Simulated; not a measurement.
# Energies of collinear orders in RbMnF₃

RbMnF₃, cubic, space group Pm3̄m (No. 221), a = 4.232 Å. Several collinear patterns were run to self-consistency, and a Heisenberg model was made from the exchange couplings of one of them. Level: PBEsol+U, with U = 4 eV on Mn d.

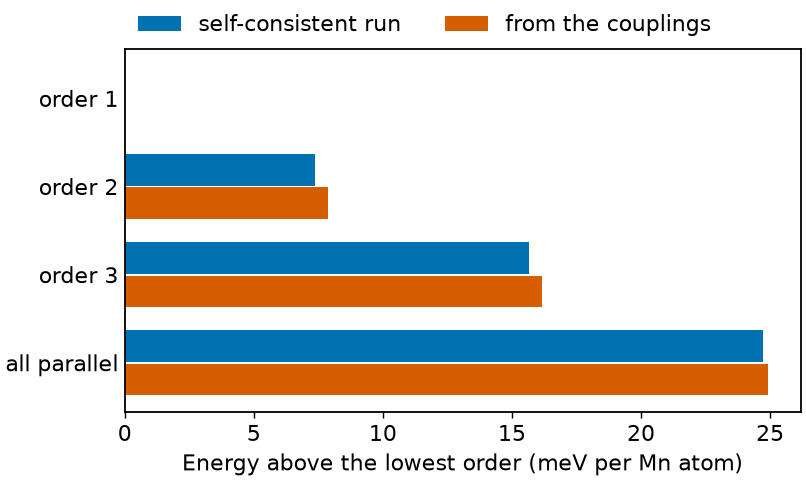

The table tells how many Mn neighbours at a given distance are antiparallel, for the strongest couplings that tell these orders apart (J in meV). Turning one neighbour from parallel to antiparallel adds 2J to the energy per atom.

```
       order  of 6 at 4.23 Å (J = −2.08)  of 12 at 5.99 Å (J = −0.03)  self-consistent (meV)  from couplings (meV)
     order 1                           6                            0                   0.00                  0.00
     order 2                           4                            8                   7.39                  7.86
     order 3                           2                            8                   15.7                  16.2
all parallel                           0                            0                   24.7                  24.9
```

Of the four collinear orders, order 1 is lowest, 7.39 meV under order 2. By the couplings that comes mainly from the neighbours at 4.23 Å, of which 6 point the other way in order 1 and 4 in order 2. The parallel order costs the most, 24.7 meV. Other patterns weren't tried. The couplings were taken from small rotations of the moments in the lowest state alone, yet they place the other orders to within 0.51 meV. The measured Néel temperature is about 83.5 K (arXiv:2110.13026). The cell is a computed one from the Materials Project, not a measured one.

Wall times of the underlying runs (PBEsol+U, spin-polarised, RbMnF3, cutoff 420 eV), all on 8 threads of Arm Neoverse V2, shared host:

| run | atoms | k-mesh | wall time |
| --- | --- | --- | --- |
| SCF | 5 | 8×8×8 | 1.7 s |
| SCF | 10 | 8×8×4 | 4.3 s |
| SCF | 10 | 8×4×8 | 6.9 s |
| SCF | 10 | 4×8×8 | 6.2 s |
| SCF, exchange couplings and bands, from a saved state | 10 | 4×8×8 | 3.8 min |

Each time is that of one step. Some steps read the files of earlier runs, which need not all be listed here.
